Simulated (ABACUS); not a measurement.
**Band-structure run, with input and output: Na**

Na (Im-3m, 1 atom in the cell), computed with Kohn-Sham DFT of a periodic cell, B86bPBE, SSSP 1.3 efficiency PBE, no spin polarisation (ABACUS 3.10.1).

The structure derives from an entry of the Crystallography Open Database. It belongs to a series of runs on one base structure; here: bands on the converged density.

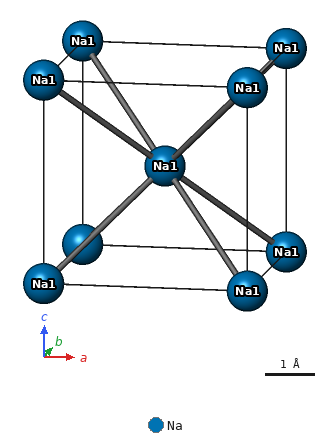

**Figure 1.** The structure (ball-and-stick view of the cell 2 times as large as that of the calculation, set on its symmetry axes, seen slightly off an axis; atoms are numbered from 1 in the order of the input). Near neighbours in the crystal (not all of them lie inside the picture): Na has 8 Na at 3.71 Å.

**Summary**

```tsv
quantity	value
outcome	converged
space group (tolerance 0.01 Å)	Im-3m (229)
electrons treated	9
Fermi energy of the self-consistent step	1.323 eV
hardware	4 threads of Intel Xeon (Sapphire Rapids), 16 GiB of memory available, shared host
wall time	3.9 s (CPU time 15 s)
peak memory	0.6 GiB
```

**The input**
```
INPUT_PARAMETERS
suffix              Na
calculation         nscf
basis_type          pw
pseudo_dir          ./
symmetry            -1
dft_functional      GGA_X_B86_MGC+GGA_C_PBE
ecutwfc             55.0
pseudo_rcut         10
nspin               1
nbands              15
ks_solver           dav
smearing_method     fd
smearing_sigma      0.00367493
scf_thr             1e-08
scf_nmax            100
mixing_type         broyden
mixing_beta         0.7
ecutrho             440.0
init_chg            file
pw_diag_thr         1e-07
out_band            1
kpar                4
```

**File STRU**
```
ATOMIC_SPECIES
Na 22.9898 na_pbe_v1.5.uspp.F.UPF

LATTICE_CONSTANT
1.8897261246

LATTICE_VECTORS
-2.1410000000 2.1410000000 2.1410000000
2.1410000000 -2.1410000000 2.1410000000
2.1410000000 2.1410000000 -2.1410000000

ATOMIC_POSITIONS
Cartesian

Na
0.0
1
0.0000000000 0.0000000000 0.0000000000 1 1 1
```

**File KPT**
```
K_POINTS
8
Line
0.00000000 0.00000000 0.00000000 10 // G
0.50000000 -0.50000000 0.50000000 10 // H
0.00000000 0.00000000 0.50000000 10 // N
0.00000000 0.00000000 0.00000000 10 // G
0.25000000 0.25000000 0.25000000 10 // P
0.50000000 -0.50000000 0.50000000 1 // H
0.25000000 0.25000000 0.25000000 10 // P
0.00000000 0.00000000 0.50000000 1 // N
```

Run as:
```bash
OMP_NUM_THREADS=1 mpirun -np 4 abacus > log
```

**The program's output**
```
ABACUS v3.10.1

               Atomic-orbital Based Ab-initio Computation at UStc

 ------------------------------------------------------------------------------------

 READING GENERAL INFORMATION
                           global_out_dir = OUT.Na/
                           global_in_card = INPUT
                               pseudo_dir = ./
                              orbital_dir =
                                    DSIZE = 4
                                    GSIZE = 1

 READING UNITCELL INFORMATION
                                    ntype = 1
                  lattice constant (Bohr) = 1.88973
              lattice constant (Angstrom) = 1

 READING ATOM TYPE 1
                               atom label = Na
                      L=0, number of zeta = 1
                      L=1, number of zeta = 1
                      L=2, number of zeta = 1
             number of atom for this type = 1

                        TOTAL ATOM NUMBER = 1
CARTESIAN COORDINATES ( UNIT =       1.889726124600 Bohr ).
    atom                   x                   y                   z     mag                  vx                  vy                  vz
tauc_Na1            0.0000000000        0.0000000000        0.0000000000  0.0000        0.0000000000        0.0000000000        0.0000000000

                          Volume (Bohr^3) = 264.915
                             Volume (A^3) = 39.2563

 Lattice vectors: (Cartesian coordinate: in unit of a_0)
               -2.141              +2.141              +2.141
               +2.141              -2.141              +2.141
               +2.141              +2.141              -2.141
 Reciprocal vectors: (Cartesian coordinate: in unit of 2 pi/a_0)
                   +0           +0.233536           +0.233536
            +0.233536                  +0           +0.233536
            +0.233536           +0.233536                  +0
 The esolver type has been set to : ksdft_pw

                PAO radial cut off (Bohr) = 10

 Read in pseudopotential file is na_pbe_v1.5.uspp.F.UPF
                     pseudopotential type = US
          exchange-correlation functional = PBE
                 nonlocal core correction = 0
                        valence electrons = 9
                                     lmax = 2
                           number of zeta = 3
                     number of projectors = 5
                           L of projector = 0
                           L of projector = 0
                           L of projector = 1
                           L of projector = 1
                           L of projector = 2
 XC functional updated to : GGA_X_B86_MGC+GGA_C_PBE
          exchange-correlation functional = GGA_X_B86_MGC+GGA_C_PBE
     initial pseudo atomic orbital number = 5

 SETUP THE ELECTRONS NUMBER
            electron number of element Na = 9
      total electron number of element Na = 9
            AUTOSET number of electrons:  = 9
                           occupied bands = 5
                                   NBANDS = 15
                                   NLOCAL = 9

%%%%%%%%%%%%%%%%%%%%%%%%%%%%%%%%%%%%%%%%%%%%%%%%%%%%%%%%%%%%%%%%%%%%%%%%%%%%%%%%%%%%%%%%%%%%%%%%%%%%%%%%%%
 Warning: the number of valence electrons in pseudopotential > 1 for Na: [Ne] 3s1
 Pseudopotentials with additional electrons can yield (more) accurate outcomes, but may be less efficient.
 If you're confident that your chosen pseudopotential is appropriate, you can safely ignore this warning.
%%%%%%%%%%%%%%%%%%%%%%%%%%%%%%%%%%%%%%%%%%%%%%%%%%%%%%%%%%%%%%%%%%%%%%%%%%%%%%%%%%%%%%%%%%%%%%%%%%%%%%%%%%

 SETUP THE PLANE WAVE BASIS
 energy cutoff for charge/potential (unit:Ry) = 220
            fft grid for charge/potential = [ 36, 36, 36 ]
                        fft grid division = [ 1, 1, 1 ]
        big fft grid for charge/potential = [ 48, 48, 48 ]
                                     nbxx = 110592
                                     nrxx = 46656

 SETUP PLANE WAVES FOR CHARGE/POTENTIAL
                    number of plane waves = 14627
                         number of sticks = 809

 PARALLEL PW FOR CHARGE/POTENTIAL
     PROC   COLUMNS(POT)             PW
        1            809          14627
 --------------- sum -------------------
        1            809          14627
                            number of |g| = 170
                                  max |g| = 19.8522
                                  min |g| = 0

 energy cutoff for dense charge/potential (unit:Ry) = 440
      fft grid for dense charge/potential = [ 48, 48, 48 ]
                                     nrxx = 110592

 SETUP PLANE WAVES FOR dense CHARGE/POTENTIAL
                    number of plane waves = 41235
                         number of sticks = 1621

 PARALLEL PW FOR dense CHARGE/POTENTIAL
     PROC   COLUMNS(POT)             PW
        1           1621          41235
 --------------- sum -------------------
        1           1621          41235
                            number of |g| = 337
                                  max |g| = 39.7043
                                  min |g| = 0

----------- Double Check Mixing Parameters Begin ------------
mixing_type: broyden
mixing_beta: 0.7
mixing_gg0: 1
mixing_gg0_min: 0.1
mixing_ndim: 8
----------- Double Check Mixing Parameters End ------------

 SETUP K-POINTS
                                    nspin = 1
                                   nkstot = 62
K-POINTS DIRECT COORDINATES
 KPOINTS    DIRECT_X    DIRECT_Y    DIRECT_Z  WEIGHT
       1  0.00000000  0.00000000  0.00000000  1.0000
       2  0.05000000 -0.05000000  0.05000000  1.0000
       3  0.10000000 -0.10000000  0.10000000  1.0000
       4  0.15000000 -0.15000000  0.15000000  1.0000
       5  0.20000000 -0.20000000  0.20000000  1.0000
       6  0.25000000 -0.25000000  0.25000000  1.0000
       7  0.30000000 -0.30000000  0.30000000  1.0000
       8  0.35000000 -0.35000000  0.35000000  1.0000
       9  0.40000000 -0.40000000  0.40000000  1.0000
      10  0.45000000 -0.45000000  0.45000000  1.0000
      11  0.50000000 -0.50000000  0.50000000  1.0000
      12  0.45000000 -0.45000000  0.50000000  1.0000
      13  0.40000000 -0.40000000  0.50000000  1.0000
      14  0.35000000 -0.35000000  0.50000000  1.0000
      15  0.30000000 -0.30000000  0.50000000  1.0000
      16  0.25000000 -0.25000000  0.50000000  1.0000
      17  0.20000000 -0.20000000  0.50000000  1.0000
      18  0.15000000 -0.15000000  0.50000000  1.0000
      19  0.10000000 -0.10000000  0.50000000  1.0000
      20  0.05000000 -0.05000000  0.50000000  1.0000
      21  0.00000000  0.00000000  0.50000000  1.0000
      22  0.00000000  0.00000000  0.45000000  1.0000
      23  0.00000000  0.00000000  0.40000000  1.0000
      24  0.00000000  0.00000000  0.35000000  1.0000
      25  0.00000000  0.00000000  0.30000000  1.0000
      26  0.00000000  0.00000000  0.25000000  1.0000
      27  0.00000000  0.00000000  0.20000000  1.0000
      28  0.00000000  0.00000000  0.15000000  1.0000
      29  0.00000000  0.00000000  0.10000000  1.0000
      30  0.00000000  0.00000000  0.05000000  1.0000
[... 32 further k points ...]

           k-point number in this process = 16
       minimum distributed K point number = 15

[... K-POINTS CARTESIAN COORDINATES: 16 rows ...]

[... K-POINTS DIRECT COORDINATES: 16 rows ...]

 SETUP PLANE WAVES FOR WAVE FUNCTIONS
     energy cutoff for wavefunc (unit:Ry) = 55
              fft grid for wave functions = [ 36, 36, 36 ]
                    number of plane waves = 2491
                         number of sticks = 249

 PARALLEL PW FOR WAVE FUNCTIONS
     PROC   COLUMNS(POT)             PW
        1            249           2491
 --------------- sum -------------------
        1            249           2491

 SETUP NONLOCAL PSEUDOPOTENTIALS IN PLANE WAVE BASIS
 Na non-local projectors:
 projector 1 L=0
 projector 2 L=0
 projector 3 L=1
 projector 4 L=1
 projector 5 L=2
      TOTAL NUMBER OF NONLOCAL PROJECTORS = 13

 Init Non-Local PseudoPotential table :
 Init Non-Local-Pseudopotential done.

                                     npwx = 1878

 Make real space PAO into reciprocal space.
       max mesh points in Pseudopotential = 709
     dq(describe PAO in reciprocal space) = 0.01
                                    max q = 894

 number of pseudo atomic orbitals for Na is 3
WARNING: norm of atomic wavefunction # 3 of atomic type Na is 0.99685, renormalized

 -------------------------------------------
 NONSELF-CONSISTENT
 -------------------------------------------
                                 init_chg = file
 try to read charge from file
 Read in the charge density: OUT.Na//Na-CHARGE-DENSITY.restart

 PW ALGORITHM --------------- ION=   1  ELEC=   1--------------------------------
 k(1/62) Iter steps (avg)=17 threshold=1e-07
 k(2/62) Iter steps (avg)=17 threshold=1e-07
 k(3/62) Iter steps (avg)=17 threshold=1e-07
 k(4/62) Iter steps (avg)=17 threshold=1e-07
 k(5/62) Iter steps (avg)=17 threshold=1e-07
 k(6/62) Iter steps (avg)=17 threshold=1e-07
 k(7/62) Iter steps (avg)=21 threshold=1e-07
 k(8/62) Iter steps (avg)=21 threshold=1e-07
 k(9/62) Iter steps (avg)=23 threshold=1e-07
 k(10/62) Iter steps (avg)=19 threshold=1e-07
 k(11/62) Iter steps (avg)=17 threshold=1e-07
 k(12/62) Iter steps (avg)=21 threshold=1e-07
 k(13/62) Iter steps (avg)=19 threshold=1e-07
 k(14/62) Iter steps (avg)=23 threshold=1e-07
 k(15/62) Iter steps (avg)=23 threshold=1e-07
 k(16/62) Iter steps (avg)=23 threshold=1e-07
[... levels at 16 k points of this process ...]

 Density error is 0.00000000000
                          Error Threshold = 1.00000000000e-07
----------------------------------------------------------
     Energy           Rydberg                 eV
----------------------------------------------------------
 E_KohnSham     -95.4192672802       -1298.2457339955
 E_KS(sigma->0) -95.4190211916       -1298.2423857888
 E_Harris       -95.4192672802       -1298.2457339955
 E_band         -18.0395290815       -245.4403847456
 E_one_elec     -89.8406177577       -1222.3443133451
 E_Hartree      45.2247013633        615.3136288889
 E_xc           -14.3736779660       -195.5639215551
 E_Ewald        -36.4291807426       -495.6444315708
 E_entropy(-TS) -0.0004921771        -0.0066964134
 E_descf        0.0000000000         0.0000000000
 E_exx          0.0000000000         0.0000000000
 E_Fermi        0.1659807842         2.2582844239
----------------------------------------------------------

 charge density convergence is achieved
 final etot is -1298.2457340 eV
 EFERMI = 2.2582844239 eV

 STATE ENERGY(eV) AND OCCUPATIONS    NSPIN == 1
 1/16 kpoint (Cartesian) = 0.0000 0.0000 0.0000 (1865 pws)
       1       -51.7420      0.0322581
       2       -23.6500      0.0322581
       3       -23.6500      0.0322581
       4       -23.6500      0.0322581
       5       -1.78621      0.0322581
       6        12.7427        0.00000
       7        12.7427        0.00000
       8        12.7427        0.00000
       9        13.7103        0.00000
      10        13.7103        0.00000
      11        14.2905        0.00000
      12        14.2905        0.00000
      13        14.2905        0.00000
      14        14.4394        0.00000
      15        14.4394        0.00000

 2/16 kpoint (Cartesian) = 0.0000 0.023354 0.0000 (1845 pws)
       1       -51.7419      0.0322581
       2       -23.6509      0.0322581
       3       -23.6505      0.0322581
       4       -23.6505      0.0322581
       5       -1.70164      0.0322581
       6        11.9065    5.06983e-86
       7        11.9065    5.06982e-86
       8        12.4207        0.00000
       9        12.8243        0.00000
      10        13.2092        0.00000
      11        14.4416        0.00000
      12        14.4416        0.00000
      13        14.7866        0.00000
      14        15.3523        0.00000
      15        15.3523        0.00000

 3/16 kpoint (Cartesian) = 0.0000 0.046707 0.0000 (1825 pws)
       1       -51.7417      0.0322581
       2       -23.6535      0.0322581
       3       -23.6519      0.0322581
       4       -23.6519      0.0322581
       5       -1.44872      0.0322581
       6        10.7213    1.00016e-75
       7        10.7213    1.00016e-75
       8        11.0417    1.64612e-78
       9        12.3474        0.00000
      10        13.0691        0.00000
      11        14.6457        0.00000
      12        14.6457        0.00000
      13        15.2767        0.00000
      14        17.0156        0.00000
      15        17.0156        0.00000

 4/16 kpoint (Cartesian) = 0.0000 0.070061 0.0000 (1825 pws)
       1       -51.7413      0.0322581
       2       -23.6571      0.0322581
       3       -23.6541      0.0322581
       4       -23.6541      0.0322581
       5       -1.02969      0.0322581
       6        9.63364    2.79938e-66
       7        9.63364    2.79938e-66
       8        9.81746    7.08721e-68
       9        11.4096    1.05069e-81
      10        13.4767        0.00000
      11        14.9822        0.00000
      12        14.9822        0.00000
      13        15.7676        0.00000
      14        18.8994        0.00000
      15        18.8994        0.00000

 5/16 kpoint (Cartesian) = 0.0000 0.093414 0.0000 (1825 pws)
       1       -51.7410      0.0322581
       2       -23.6611      0.0322581
       3       -23.6570      0.0322581
       4       -23.6570      0.0322581
       5      -0.448145      0.0322581
       6        8.68562    4.80285e-58
       7        8.68562    4.80285e-58
       8        8.75441    1.21328e-58
       9        10.4882    1.05790e-73
      10        14.0468        0.00000
      11        15.4535        0.00000
      12        15.4535        0.00000
      13        16.1154        0.00000
      14        19.4079        0.00000
      15        20.9491        0.00000

 6/16 kpoint (Cartesian) = 0.0000 0.11677 0.0000 (1794 pws)
       1       -51.7405      0.0322581
       2       -23.6647      0.0322581
       3       -23.6602      0.0322581
       4       -23.6602      0.0322581
       5       0.291128      0.0322581
       6        7.85410    8.01689e-51
       7        7.88473    4.34410e-51
       8        7.88473    4.34410e-51
       9        9.63708    2.61334e-66
      10        14.7784        0.00000
      11        15.5224        0.00000
      12        16.0595        0.00000
      13        16.0595        0.00000
      14        18.5807        0.00000
      15        23.1267        0.00000

[... levels at 10 further k points ...]

 --------------------------------------------
 !FINAL_ETOT_IS -1298.245733995481 eV
 --------------------------------------------

 Output bands in file: OUT.Na/BANDS_1.dat
```
